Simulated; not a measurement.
# Electron–phonon scattering in BaCo2As2 (I4/mmm), part 2 of 3

Question: is the lattice of BaCo2As2 (I4/mmm) stable, and if so, what are its coupling constant and resistivity?

DFT PBEsol, scalar-relativistic, plane waves, PAW; PAW set soft_1.

So far. Step 2 (Relaxing cell and atoms): The largest force is now 0.0015 eV/Å and the largest stress component 0.019 GPa. The relaxed cell has a = 3.845, c = 12.656 Å (conventional setting).

## 3. Relaxing tightly for phonons

Phonons are second derivatives about the minimum, so the remaining forces must be small: the thresholds are tightened.

input.yaml

```yaml
crystal:
  lattice:
    - [-1.9225709515, 1.9225709515, 6.3281791227]
    - [1.9225709515, -1.9225709515, 6.3281791227]
    - [1.9225709515, 1.9225709515, -6.3281791227]
  atoms:
    - { symbol: Ba, position: [0.0, 0.0, 0.0] }
    - { symbol: Co, position: [0.75, 0.25, 0.5], spin: 0.27 }
    - { symbol: Co, position: [0.25, 0.75, 0.5], spin: 0.27 }
    - { symbol: As, position: [0.6507680084, 0.6507680084, 0.0] }
    - { symbol: As, position: [0.3492319916, 0.3492319916, 0.0] }
kpoints:
  mp_grid: { grid: [12, 12, 12] }
hamiltonian:
  xc: pbesol
  pseudopotentials: { kind: paw, paw: { folder: soft_1 }, xc_functional: pbe }
scf:
  occupations: { method: gaussian, width: 0.15 }
output:
  forces: true
  stress: true
  eigenvalues: true
  populations: true
magnetization:
  spin_polarized: true
relax:
  adjacent_minimum: "off"
  f_tol: 0.001
  max_steps: 60
  cell: { stress_tol: 0.01 }
```

Started as:

```console
$ dft run input.yaml --threads 8 --pin off --max-ram 20480MiB --backend cpu --events-out ev --progress --plain --runs-dir out
```

Numbers of over 12 decimals in the logs are rounded to 6 here.

The program printed:

```text
[the first part of the log is left out]
  atom   4  As     0.00000000    -0.00000000    -0.00068565
  atom   5  As    -0.00000000    -0.00000000     0.00068565
  max |Σ_I F_I| component: 2.71e-18 eV/Å
--- Stress (GPa, compression-positive) ---
       -0.004037       0.000000       0.000000
        0.000000      -0.004037      -0.000000
        0.000000      -0.000000       0.008686
  P = ⅓ Tr σ = 0.0002 GPa (0.002 kbar)
--- Band table (eV; the first three rows and the last of 326) ---
[...]
- [1.910988, -1.910988, 6.384768]
    - [1.910988, 1.910988, -6.384768]
  atoms:
    - { symbol: Ba, position: [0, 0, 0] }
    - { symbol: Co, position: [0.75, 0.250000, 0.5] }
    - { symbol: Co, position: [0.250000, 0.75, 0.5] }
    - { symbol: As, position: [0.650191, 0.650191, 0] }
    - { symbol: As, position: [0.349809, 0.349809, 0] }
--- Löwdin populations: 5 sites ---
  site symbol       q [e]    m [muB]
     0     Ba      8.3467    -0.0000
     1     Co     16.5762    -0.0000
     2     Co     16.5762    -0.0000
     3     As     15.7575    -0.0000
     4     As     15.7575    -0.0000
  spilling = 0.013324 (of n_electrons = 74.000000)
```

Wall time 2.1 min (8 threads of Arm Neoverse V2, shared host); peak memory 1.3 GiB; 16 min of CPU time.

The steps of the relaxation:

| step | energy less that of the first step (eV) | largest force component (eV/Å) | pressure (GPa) | volume (Å³) |
| --- | --- | --- | --- | --- |
| 1 | 0.0000 | 0.0313 | -0.06 | 93.56 |
| 2 | -0.0007 | 0.0229 | -0.02 | 93.43 |
| 3 | 0.0073 | 0.1501 | 0.24 | 92.70 |
| 4 | -0.0017 | 0.0206 | -0.06 | 93.38 |
| 5 | -0.0016 | 0.0315 | 0.08 | 93.10 |
| 6 | -0.0020 | 0.0007 | 0.00 | 93.27 |
| 7 | -0.0019 | 0.0007 | 0.00 | 93.27 |

The log counts 1 steps on a newly chosen plane-wave basis, not all of them marked here; energy and pressure can jump at such steps. Relaxation steps 3, 5 were tried and not accepted.

| conventional cell, symmetrised | before | after | change |
| --- | --- | --- | --- |
| a (Å) | 3.845 | 3.822 | -0.6 % |
| b (Å) | 3.845 | 3.822 | -0.6 % |
| c (Å) | 12.656 | 12.770 | +0.9 % |
| volume (Å³/atom) | 18.71 | 18.65 | -0.3 % |

Final coordinates:

```xyz
5
Lattice="-1.9110 1.9110 6.3848 1.9110 -1.9110 6.3848 1.9110 1.9110 -6.3848" Properties=species:S:1:pos:R:3 pbc="T T T"
Ba    0.0000    0.0000    0.0000
Co    0.0000    1.9110    3.1924
Co    1.9110    0.0000    3.1924
As    0.0000    0.0000    8.3026
As    0.0000    0.0000    4.4669
```

This step gave:

| Item | Value |
| --- | --- |
| pressure | 2.04e-4 GPa |
| volume per atom | 18.65 Å³/atom |

The largest force is now 6.9e-4 eV/Å and the largest stress component 0.0087 GPa, small enough for phonons.

## 4. Electron–phonon run: q 2×2×2, k 6×6×6, scattering 12×12×12

The cheapest meshes give a first estimate and the cost of a run.

input.yaml

```yaml
crystal:
  lattice:
    - [-1.9109879512, 1.9109879512, 6.3847678432]
    - [1.9109879512, -1.9109879512, 6.3847678432]
    - [1.9109879512, 1.9109879512, -6.3847678432]
  atoms:
    - { symbol: Ba, position: [0.0, 0.0, 0.0] }
    - { symbol: Co, position: [0.75, 0.25, 0.5] }
    - { symbol: Co, position: [0.25, 0.75, 0.5] }
    - { symbol: As, position: [0.6501906923, 0.6501906923, 0.0] }
    - { symbol: As, position: [0.3498093077, 0.3498093077, 0.0] }
kpoints:
  mp_grid: { grid: [6, 6, 6] }
hamiltonian:
  xc: pbesol
  pseudopotentials: { kind: paw, paw: { folder: soft_1 }, xc_functional: pbe }
scf:
  occupations: { method: methfessel_paxton, width: 0.2 }
output:
  eigenvalues: true
phonons:
  method: dfpt
  qmesh: [2, 2, 2]
  temperatures: { t_max: 1000, t_step: 50 }
  qpath:
    path:
      - [[0.0, 0.0, 0.0], [0.0, 0.0, 0.5], [0.25, 0.25, 0.25], [0.0, 0.5, 0.0], [0.0, 0.0, 0.0], [0.5, 0.5, -0.5], [0.27239575, 0.72760425, -0.27239575]]
      - [[-0.27239575, 0.27239575, 0.27239575], [0.0, 0.0, 0.0]]
      - [[0.0, 0.0, 0.5], [-0.04479151, 0.04479151, 0.5]]
      - [[0.5, 0.5, -0.04479151], [0.5, 0.5, -0.5]]
    npoints: 10
  electrical_resistivity:
    mesh: [12, 12, 12]
    temperatures: [20.0, 50.0, 80.0, 100.0, 150.0, 200.0, 273.0, 300.0, 400.0, 500.0, 600.0, 800.0]
  superconductivity: { mesh: [12, 12, 12], eliashberg_equations: false }
  electron_occupations: "off"
```

The program printed:

```text
Warning: phonons: the dynamical matrix that this run interpolates holds no multipole term above the dipole-dipole one, and a site of this crystal is no centre of inversion, so its interpolated transverse optical and acoustic branches and sound speeds can stay off near Gamma, and the density of states and the thermodynamics with them. What a run solves at a wave vector of phonons.qpoints, Gamma apart, where the deck admits one, is free of this, and under fd what a larger phonons.supercell samples
[...]
Crystal: 5 atoms, lattice volume = 93.265 Å³
Basis set: ecut = 420 eV, 1833 PW (Γ), exchange–correlation on 96×96×96 points (8 copies of the dense FFT grid, shifted against one another)
Bands: 45, of which v1, the nominal top of the filled ones, is band 37 counted from 1 (36 counted from 0)
Symmetry: 16 space group operations
k-points: 30 of 216
[...]
SCF iter   1: F=—  HF=-25679.506935 eV  |F-HF|=—  |Δ(HF+E_count)|=         —  Δρ=6.41e-2  dr2=4.99e0  ethr=3.10e-3  ⟨swp⟩=9.3  Hψ=5964  notcnv=0
[...]
SCF iter  15: F=-25678.130787 eV  HF=-25678.130787 eV  |F-HF|=7.28e-12  |Δ(HF+E_count)|=  1.09e-11  S|Δr|=    0.00e0  Δρ=7.33e-8  dr2=9.36e-12  ethr=1.00e-12  ⟨swp⟩=13.4  Hψ=7866  notcnv=0
SCF 1 converged in 15 iterations: F = -25678.130787 eV  dr2 = 9.36e-12
[...]
SCF iter   1: F=—  HF=-25678.130836 eV  |F-HF|=—  |Δ(HF+E_count)|=         —  Δρ=1.79e-6  dr2=2.33e-9  ethr=4.93e-6  ⟨swp⟩=2.0  Hψ=8247  notcnv=0
eigensolver tolerance schedule: the retry pair's looser diagonalisation over-reported the residual by 1565844.28 of it (diagonalisation noise at an unbounded share of the residual, at the tolerance the schedule requests for it); recorded, not acted on — ethr = c·dr2/N_el stays at c = 1.0e-1
[...]
SCF iter   2: F=—  HF=-25678.130787 eV  |F-HF|=—  |Δ(HF+E_count)|=   4.95e-5  S|Δr|=    0.00e0  Δρ=6.97e-7  dr2=2.51e-10  ethr=3.15e-12  ⟨swp⟩=4.2  Hψ=4781  notcnv=0
[...]
SCF iter   9: F=-25678.130787 eV  HF=-25678.130787 eV  |F-HF|=3.64e-12  |Δ(HF+E_count)|=  3.64e-12  S|Δr|=    0.00e0  Δρ=7.80e-8  dr2=5.24e-12  ethr=1.00e-12  ⟨swp⟩=2.4  Hψ=2563  notcnv=0
SCF 2 converged in 9 iterations: F = -25678.130787 eV  dr2 = 5.24e-12
phonons: the bands overlap, so this run is a metal and interpolates without the dipole-dipole term. If the crystal is really an insulator or semiconductor, its LO-TO splitting is missing
NSCF: frozen V_eff on 30 k-points
[...]
DFPT response loops at q = (0, 0, 0) (fractional): preconditioner auto → Kerker (q_TF=auto, 2.625 Å⁻¹) (partly filled bands, converged f_vac=0.000); β = 1.00, the filter's whole step (`scf.mixing.beta` (0.50) is not read by the response loops under this deck's `scf.mixing.preconditioner`; to damp them name `kerker` or `kerker_dos`, under which they read `scf.mixing.beta`, and type it under 1.00, their step now; both keys bind the ground state too); Broyden in place of MSR1
[...]
SCF iter   1: F=—  HF=-25679.506935 eV  |F-HF|=—  |Δ(HF+E_count)|=         —  Δρ=6.41e-2  dr2=4.99e0  ethr=3.10e-3  ⟨swp⟩=9.3  Hψ=5964  notcnv=0
[...]
SCF iter  15: F=-25678.130787 eV  HF=-25678.130787 eV  |F-HF|=7.28e-12  |Δ(HF+E_count)|=  1.09e-11  S|Δr|=    0.00e0  Δρ=7.32e-8  dr2=9.40e-12  ethr=1.00e-12  ⟨swp⟩=2.2  Hψ=3824  notcnv=0
SCF 3 converged in 15 iterations: F = -25678.130787 eV  dr2 = 9.40e-12
[...]
SCF converged after 15 iterations
Stability not checked: this state was not tested for a lower state beside it, because cold or Methfessel-Paxton smearing, or corrected tetrahedra, fill the levels in a way that the test cannot read (fill_not_monotonic; see scf.lower_state_search)
Free energy (F): -25678.130787 eV
[...]
Internal energy: -25678.129974 eV  (E = F + TS)
E sigma→0 (E₀):  -25678.130584 eV
Entropy (-TS):   -0.000812 eV (-0.162 meV/atom)
Fermi energy:    13.375208 eV
[...]
--- Band table (eV; the first three rows and the last of 30) ---
  k-point 0: bands = [... 33 lower, 12.5192, 12.6996, 12.6996, 13.1308, 13.4590, 15.3603, 15.7093, 15.7093, ... 4 higher]
  k-point 1: bands = [... 33 lower, 12.2008, 12.2741, 12.2789, 13.3654, 13.6929, 14.3006, 15.0660, 16.0270, ... 4 higher]
  k-point 2: bands = [... 33 lower, 11.5683, 11.9967, 12.2395, 13.1847, 13.3981, 13.6742, 14.0407, 16.4203, ... 4 higher]
  k-point 29: bands = [... 33 lower, 12.5234, 12.8464, 12.9002, 12.9002, 13.1308, 13.9691, 15.2454, 15.2454, ... 4 higher]
--- Phonons (Γ-DFPT): 6 representative perturbations + reference (Σ response iterations 27) ---
  ASR residual: 2.745e-5 → 0.000e0 eV/Å²; symmetrization residual: 2.671e-7 eV/Å²
  ASR residual per site (eV/Å²): 1.47e-5 1.71e-5 1.71e-5 2.75e-5 2.75e-5
  Γ frequencies (cm⁻¹): 0.00 0.00 0.00 97.98 97.98 103.12 132.95 132.95 221.27 228.36 271.23 275.68 275.68 295.71 295.71
--- Phonons (arbitrary-q DFPT): 4 irreducible q on the 2×2×2 mesh ---
  q = [0.0000, 0.0000, 0.0000] (star 1, of the zone-centre solve; hermiticity 4.47e-8, symmetrization 3.37e-13): -0.00 -0.00 0.00 97.98 97.98 103.12 132.95 132.95 221.27 228.36 271.23 275.68 275.68 295.71 295.71
  q = [0.0000, 0.0000, -0.5000] (star 2, 6 solved perturbations in 342 linear systems a pass and spin channel, the states on 68 of 216 k-point pairs; hermiticity 8.64e-7, symmetrization 2.48e-7): 71.46 83.58 98.99 102.99 109.63 114.07 126.37 213.24 214.32 214.84 215.02 259.21 259.89 304.50 306.69
  q = [0.0000, -0.5000, 0.0000] (star 4, 9 solved perturbations on 68 of 216 k-point pairs; hermiticity 2.25e-5, symmetrization 1.12e-5): 67.14 68.34 86.40 95.29 115.33 117.38 120.11 178.01 183.15 243.21 243.98 279.29 279.91 283.91 284.68
[...]
sum rule: each row above includes the acoustic sum rule's correction from the zone centre's row sums; it moved no ω² by more than (0.32 cm⁻¹)²
  mesh force constants: q→R imaginary residual 1.47e-17; ASR residual 2.745e-5 → 0.000e0 eV/Å²; symmetrization residual 1.776e-14 eV/Å²
  interpolated dispersion: 94 rows × 15 modes
  density of states and harmonic sums: on the 18×18×24 q-mesh, interpolated from the force constants of a 2×2×2 supercell (no non-analytic term)
  largest difference from the sums on the solved wave vectors: F 8.96e-2 eV, S 1.22e-4 and C_V 3.23e-5 eV/K
  zero-point energy: 0.163333 eV/cell   skipped modes (ω ≤ 0): 3   left out of the sums: 2.57e-5 of the cell's modes: C_V's classical limit lies that fraction below 3 k_B per atom; for a crystal, a wire or a layer, F and S can be off by more, and a phonons.interpolated_qmesh denser along its periods is the remedy for the sampling
--- Electrical resistivity: potentials and phonons of a 2×2×2 supercell ---
  scattering by harmonic phonons alone, with no dipole-dipole term; scattering by other electrons, impurities, surfaces and spin disorder is left out, and so is spin–orbit coupling
  the resistivity is that of a variational response, whose dependence on the energy is improved iteratively
  at the Fermi level of each mesh (of a tensor a third of its trace):
           mesh   spin    states/(eV spin)  plasma energy (eV)         λ      λ_tr    ħω_log (meV)
       12×12×12                     2.3559              3.8781    0.3926    0.4591          14.626
          6×6×6                     2.4320              3.8506    0.3892    0.4841          14.996
          3×3×3                     1.5059              3.8544    0.3194    0.3724          14.461
  resistivity on the deck's mesh, µΩ·cm:
     T (K)       trace/3  mesh converged            xx            yy            zz    lowest order   relaxation time
     20.00     8.6180e-2              no     7.9820e-2     7.9820e-2     9.8899e-2       1.5080e-1         9.0054e-2
     50.00      2.1844e0              no      2.0283e0      2.0283e0      2.4966e0        2.6545e0          2.2238e0
     80.00      5.8929e0              no      5.4852e0      5.4852e0      6.7083e0        6.5774e0          5.9955e0
    100.00      8.6146e0              no      8.0400e0      8.0400e0      9.7638e0        9.3918e0          8.7609e0
    150.00      1.5507e1              no      1.4529e1      1.4529e1      1.7462e1        1.6513e1          1.5762e1
    200.00      2.2261e1              no      2.0880e1      2.0880e1      2.5022e1        2.3557e1          2.2626e1
    273.00      3.1882e1              no      2.9881e1      2.9881e1      3.5885e1        3.3685e1          3.2409e1
    300.00      3.5387e1              no      3.3141e1      3.3141e1      3.9878e1        3.7393e1          3.5976e1
    400.00      4.8209e1              no      4.4976e1      4.4976e1      5.4675e1        5.1036e1          4.9019e1
    500.00      6.0867e1              no      5.6495e1      5.6495e1      6.9612e1        6.4615e1          6.1879e1
    600.00      7.3425e1              no      6.7742e1      6.7742e1      8.4791e1        7.8205e1          7.4612e1
    800.00      9.8312e1              no      8.9461e1      8.9461e1      1.1602e2        1.0556e2          9.9727e1
  mean free path at 20 K (of a tensor a third of its trace): 1941 nm by what each carries, 1444 by the Fermi surface alone
[...]
Hall coefficient in a weak field at 500 K (a third of the trace): -7.611e-11 m³/C (as a tensor it moves by 44.9 % between the two finest meshes); by each state's relaxation time: -7.067e-11 m³/C; by a constant relaxation time: (none: it, or that of a finer mesh, parts from a neighbouring mesh's by over half of the finer one's)
[...]
the resistivity times a path that all electrons share, by the Fermi surface of the deck's mesh alone (a third of the trace): 1.246e-15 Ω·m²
  not converged in the mesh (λ_tr; the resistivity at 20 K by 17.69 %; the resistivity at 50 K by 25.50 %; the resistivity at 80 K by 26.16 %; the resistivity at 100 K by 26.22 %; the resistivity at 150 K by 25.79 %; the resistivity at 200 K by 24.65 %; the resistivity at 273 K by 22.32 %; the resistivity at 300 K by 21.39 %; the resistivity at 400 K by 18.02 %; the resistivity at 500 K by 15.03 %; the resistivity at [...]
  vibrations of 8 cells: unjudged by the run; compare a larger repeat
  the changes of the potential over all sites missed a rigid shift's by 0.00 % (the site terms' by 0.12 %)
  between the force constants' wavevectors the phonons are obtained by Fourier interpolation alone: phonons.electron_occupations is off
--- Superconductivity: potentials and phonons of a 2×2×2 supercell ---
  pairing by harmonic phonons, in the closed forms alone; spin fluctuations are left out, and so is spin–orbit coupling
           mesh         λ    ħω_log (meV)  μ* declared at (meV)
       12×12×12    0.3926          14.626               18.309
          6×6×6    0.3892          14.996               18.723
          3×3×3    0.3194          14.461               17.622
  λ by the species' shares of the modes' patterns: Ba 0.1093, Co 0.1213, As 0.1620
  transition temperature on the deck's mesh (K), isotropic and anisotropic, restricted to the Fermi surface (FSR) and over the full bandwidth (FBW), and the last with the density of states resolved in a narrower window:
        μ*   McMillan   Allen–Dynes      iso. FSR      iso. FBW    aniso. FSR    aniso. FBW  narrow window
      0.08      1.011         1.029             -             -             -             -              -
      0.10      0.640         0.650             -             -             -             -              -
      0.12      0.368         0.374             -             -             -             -              -
      0.13      0.267         0.271             -             -             -             -              -
      0.14      0.187         0.190             -             -             -             -              -
      0.16      0.080         0.081             -             -             -             -              -
      0.20      0.006         0.006             -             -             -             -              -
  not judged without the Eliashberg equations: between neighbouring meshes, the two finest first, λ moves by 0.86 % and 17.93 %
  vibrations of 8 cells: unjudged by the run; compare a larger repeat
[...]
```

Run time: 4.5 min. Hardware: 8 threads; peak memory 2 GiB; 34 min of CPU time.

Reading the cycles: dr2 is the Hartree energy of the density residual (eV), the measure of convergence; HF is the Harris–Foulkes estimate of the energy, which meets the free energy F at convergence.

Numbers from this step:

```
zero point energy                                                              : 0.1633 eV/cell
share of imaginary modes in the plain interpolation between solved wavevectors : 0
highest frequency, solved or plainly interpolated                              : 306.7 cm⁻¹
Debye temperature (second moment)                                              : 362 K
resistivity at 300 K                                                           : 35.39 μΩ cm, mean of the axes
coupling constant λ                                                            : 0.3926
density of states at the Fermi level                                           : 2.356 states/eV a spin and cell
log mean phonon energy ħω_log                                                  : 14.63 meV
transport coupling constant λ_tr                                               : 0.4542, 0.4542, 0.4689 (xx, yy, zz)
Drude plasma energy                                                            : 3.948, 3.948, 3.735 eV (xx, yy, zz)
resistivity times mean free path                                               : 11.46, 11.46, 14.46 × 10⁻¹⁶ Ω m² (xx, yy, zz)
second-moment phonon energy ħω₂                                                : 18.31 meV
```

Solved on the 2×2×2 mesh alone; all other wavevectors are interpolated. The phonon branches at the labelled points (cm⁻¹):

| point | branch 1 | branch 2 | branch 3 | branch 4 | branch 12 | branch 13 | branch 14 | branch 15 |
| --- | --- | --- | --- | --- | --- | --- | --- | --- |
| Γ | 0 | 0 | 0 | 98 | 276 | 276 | 296 | 296 |
| X | 72 | 84 | 99 | 103 | 259 | 260 | 304 | 307 |
| P | 74 | 89 | 89 | 106 | 260 | 260 | 304 | 307 |
| N | 67 | 68 | 86 | 95 | 279 | 280 | 284 | 285 |
| Γ | 0 | 0 | 0 | 98 | 276 | 276 | 296 | 296 |
| M | 62 | 62 | 70 | 70 | 276 | 279 | 296 | 296 |
| S | 67 | 69 | 76 | 102 | 278 | 281 | 283 | 286 |
| jump to S0 | 67 | 69 | 76 | 102 | 278 | 281 | 283 | 286 |
| Γ | 0 | 0 | 0 | 98 | 276 | 276 | 296 | 296 |
| jump to X | 72 | 84 | 99 | 103 | 259 | 260 | 304 | 307 |
| R | 71 | 84 | 98 | 104 | 260 | 260 | 304 | 306 |
| jump to G | 71 | 84 | 98 | 104 | 260 | 260 | 304 | 306 |
| M | 62 | 62 | 70 | 70 | 276 | 279 | 296 | 296 |

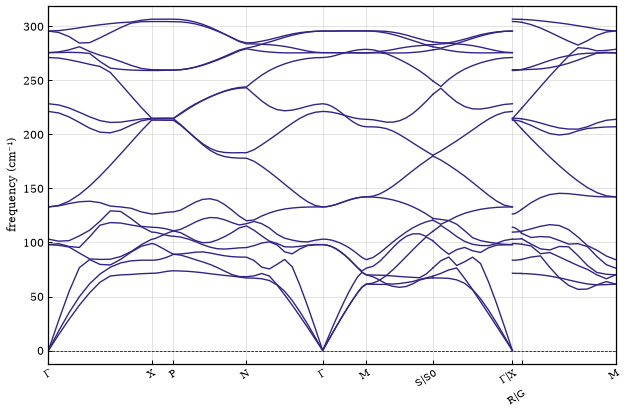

Phonon branches along the path.

The Eliashberg function α²F has structure finer than the step of the table below, so its rows give means over 2.5 meV, whole bins alone (the curve runs from 0.149 to 37.9 meV). Peaks (meV: height): α²F 8.77: 0.353, 12.93: 0.252, 17.08: 0.299, 21.84: 0.124, 24.51: 0.137, 34.02: 0.210, 35.51: 0.159; α²F tr 8.77: 0.438, 11.74: 0.231, 12.93: 0.314, 14.71: 0.204, 17.08: 0.387, 34.02: 0.234, 35.51: 0.167.

Table of Eliashberg function α²F by phonon energy; means over each step:

| phonon energy (meV) | α²F | α²F tr |
| --- | --- | --- |
| 2.5 | 8.0e-4 | 4.3e-4 |
| 5.0 | 0.00661 | 0.00579 |
| 7.5 | 0.0796 | 0.0895 |
| 10.0 | 0.134 | 0.159 |
| 12.5 | 0.179 | 0.222 |
| 15.0 | 0.108 | 0.153 |
| 17.5 | 0.163 | 0.203 |
| 20.0 | 0.0617 | 0.0722 |
| 22.5 | 0.0964 | 0.104 |
| 25.0 | 0.110 | 0.0972 |
| 27.5 | 0.0657 | 0.0637 |
| 30.0 | 0.0164 | 0.0228 |
| 32.5 | 0.0815 | 0.0958 |
| 35.0 | 0.142 | 0.146 |

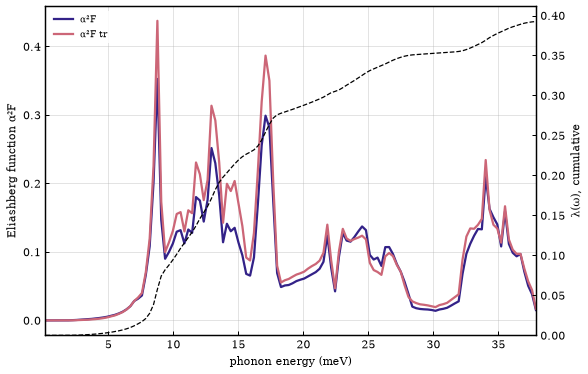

Eliashberg function α²F against phonon energy. The dashed line is the running λ.

Phonon-limited, linearised Boltzmann equation on a 12x12x12 mesh. Resistivity against temperature; values in μΩ cm:

| temperature (K) | along x | along z |
| --- | --- | --- |
| 20 | 0.0798 | 0.0989 |
| 50 | 2.03 | 2.50 |
| 80 | 5.49 | 6.71 |
| 100 | 8.04 | 9.76 |
| 150 | 14.5 | 17.5 |
| 200 | 20.9 | 25.0 |
| 273 | 29.9 | 35.9 |
| 300 | 33.1 | 39.9 |
| 400 | 45.0 | 54.7 |
| 500 | 56.5 | 69.6 |
| 600 | 67.7 | 84.8 |
| 800 | 89.5 | 116 |

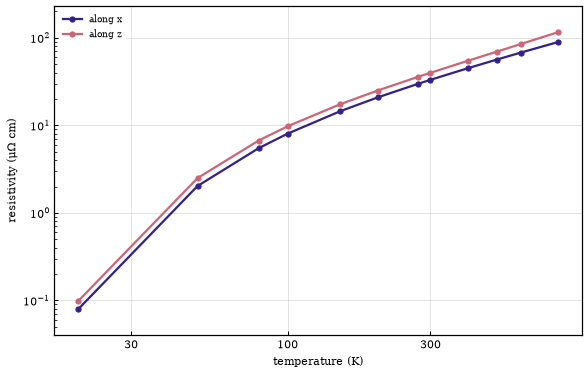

Resistivity, plotted against temperature.

(Continued in part 3 of 3.)

[Logs are printed without paths, hosts, clocks, repeated set-up lines and the standing remarks that a program may print on its own settings, such as how far it seeks lower states.]

[Hosts, paths, dates, database ids (printed as entryN), source tags and the programs' standing remarks are cut or masked in the printed files.]
